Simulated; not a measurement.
# Neighbours in MgI₂, shell by shell

MgI₂ (space group P3̄m1, No. 164), a = 4.130 Å and c = 7.025 Å. This is the relaxed structure, by PBEsol.

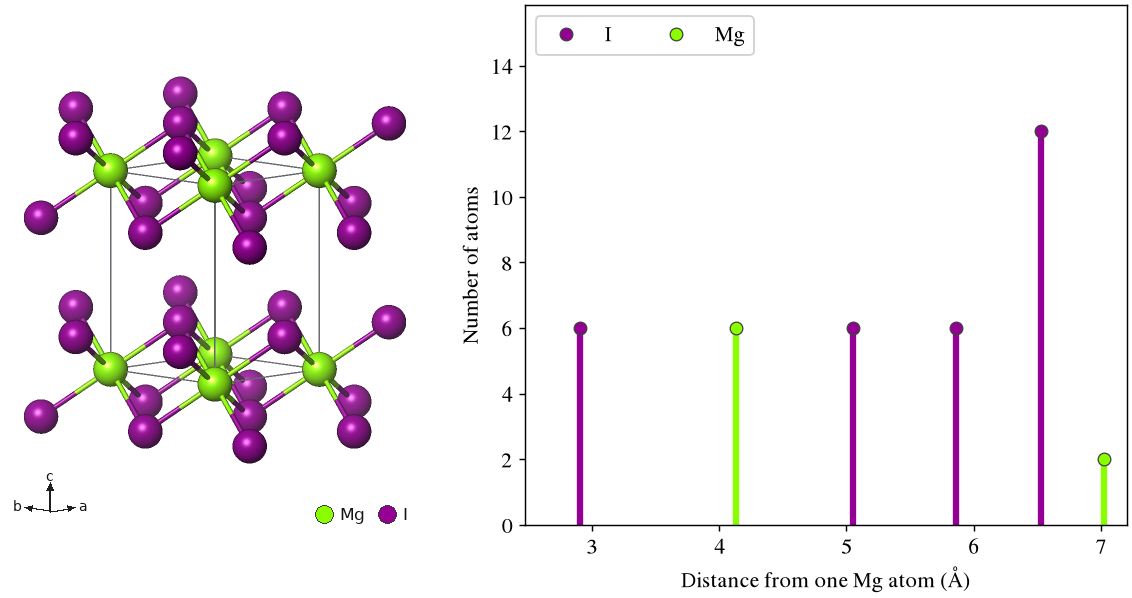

Counting outward from one Mg, the atoms come in shells: 6 I at 2.91 Å, 6 Mg at 4.13 Å, 6 I at 5.05 Å and 6 I at 5.86 Å. A pair distribution function has its peaks at these distances, each broadened by the atoms' motion. The nearest other Mg atoms lie 4.13 Å away, 1.42 times as far as the first shell.

| distance (Å) | element | atoms |
| --- | --- | --- |
| 2.910 | I | 6 |
| 4.130 | Mg | 6 |
| 5.053 | I | 6 |
| 5.863 | I | 6 |
| 6.526 | I | 12 |
| 7.025 | Mg | 2 |

Cost of the run (cell relaxation, PBEsol, MgI2, 3 atoms, k-mesh 7×7×4, cutoff 420 eV): 5.5 s of wall time on 4 threads of Arm Neoverse V2, shared host.
